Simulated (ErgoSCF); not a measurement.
# HOF (hypofluorous acid): B3LYP/6-31G(d) (spherical functions)

Aim: the vertical singlet–triplet gap of HOF (hypofluorous acid) at B3LYP/6-31G* (spherical functions), from 2 runs. 

The results are computed with ErgoSCF 3.8.

4 further runs of the same task are left out: 3 that didn't finish, 1 set aside as unsound or not needed. Runs told in other sessions of the task aren't counted.

**Experimental background.**

From NIST CCCBDB; in doubt, as an older value, an estimate or one at odds with other calculations, for the gas: dipole moment 2.23 D.

How close the calculation comes is told below.

## (1) The system as given

HOF has 3 atoms, charge 0, and is taken as a singlet. SMILES: `OF`. The coordinates come from a PBE0-D4/def2-TZVP relaxation.

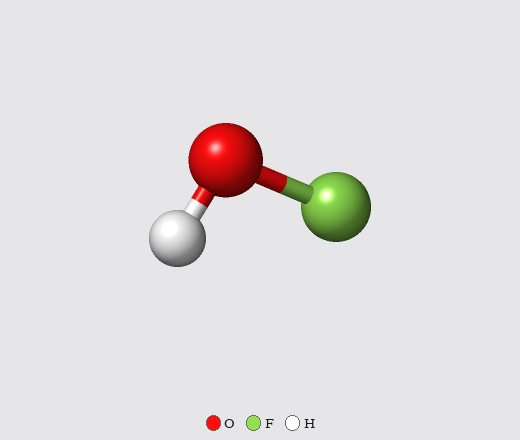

The structure, seen from a chosen angle (oxygen red, fluorine green, hydrogen white).

## (2) The energy at B3LYP/6-31G(d) (spherical functions)

The input, run.inp:

```
set_nthreads("env")
molecule_inline Angstrom
O  0.430590 -0.210340 0.216330
F  -0.221910 1.014620 -0.010980
H  -0.208690 -0.804280 -0.205350
EOF
scf.max_number_of_iterations = 120
XC.sparse_mode = 0
basis = "6-31G*"
scf.use_diagonalization = 1
scf.output_mulliken_pop = 1
scf.convergence_threshold = 1e-06
tmpdir = "."
XC.angint = 41
XC.radint = 1e-11
run "B3LYP-G"
```

The basis set 6-31G* is read from a file made from the Basis Set Exchange's data (not shown).

Command:

```bash
$ ergo run.inp
```

The log of the run:

```text
[...]
INDF Weighted mixed functional:
[...]
INSC Energy   1 =        -91.33281007172
[...]
INDE E_LUMO =         -0.02367010096
[...]
INSC Energy  25 =       -175.51893762109  ( diff     -0.000000000008384 )
[...]
RESC CONVERGED after  25 iterations.
RESC FINAL ENERGY:       -175.51893762109
[...]
INSC SCF: dipole_moment_x [atomic units] =      -0.37860422
INSC SCF: dipole_moment_y [atomic units] =      -0.61729044
INSC SCF: dipole_moment_z [atomic units] =      -0.27918372
[...]
```

It took 6.6 s on 1 thread of Arm Neoverse N1, shared host; peak memory 0.26 GiB.

## (3) The triplet

The input, run.inp:

```
set_nthreads("env")
molecule_inline
O    0.81369717  -0.39748499   0.40880445
F   -0.41934912   1.91735392  -0.02074919
H   -0.39436694  -1.51986893  -0.38805526
EOF
scf.convergence_threshold = 1e-06
basis = "6-31G*"
scf.use_diagonalization = 1
XC.radint = 1e-11
charge = 0
XC.sparse_mode = 0
scf.output_mulliken_pop = 1
scf.max_number_of_iterations = 120
spin_polarization = 2
tmpdir = "."
XC.angint = 41
run "B3LYP-G"
```

The basis set 6-31G* is read from a file made from the Basis Set Exchange's data (not shown).

Command:

```bash
$ ergo run.inp
```

The log of the run:

```text
[...]
INDF Weighted mixed functional:
[...]
INSC Energy   1 =        -91.36484040265
[...]
INDE E_LUMO =         -0.15758303458
[...]
INSC Energy  22 =       -175.37793289851  ( diff     -0.000000000006992 )
[...]
RESC CONVERGED after  22 iterations.
RESC FINAL ENERGY:       -175.37793289851
RESC FINAL <S2> =          2.00620853915
[...]
INSC SCF: dipole_moment_x [atomic units] =      -0.31576005
INSC SCF: dipole_moment_y [atomic units] =      -0.66743832
INSC SCF: dipole_moment_z [atomic units] =      -0.24976782
[...]
```

Run time: 8.4 s. Hardware: 1 thread of Arm Neoverse N1, shared host; peak memory 0.26 GiB.

## (4) What came out

At B3LYP/6-31G* (spherical functions):

| quantity | value |
| --- | --- |
| singlet: total energy | -175.51894 Eh |
| singlet: dipole moment | 1.97 D |
| triplet: total energy | -175.37793 Eh |
| triplet: dipole moment | 1.98 D |
| triplet: ⟨S²⟩ | 2.006 |
| vertical energy of the triplet above the singlet | 3.837 eV |

**Reading.** At this shape the triplet lies 3.84 eV (370 kJ/mol) above the singlet. Mulliken charges (singlet) run from -0.26 on O1 to +0.44 on H3. At B3LYP/6-31G*: Experiment gives 2.23 D for the dipole moment (NIST CCCBDB; in doubt, as an older value, an estimate or one at odds with other calculations), so the computed value is 0.26 D (12 %) too low.
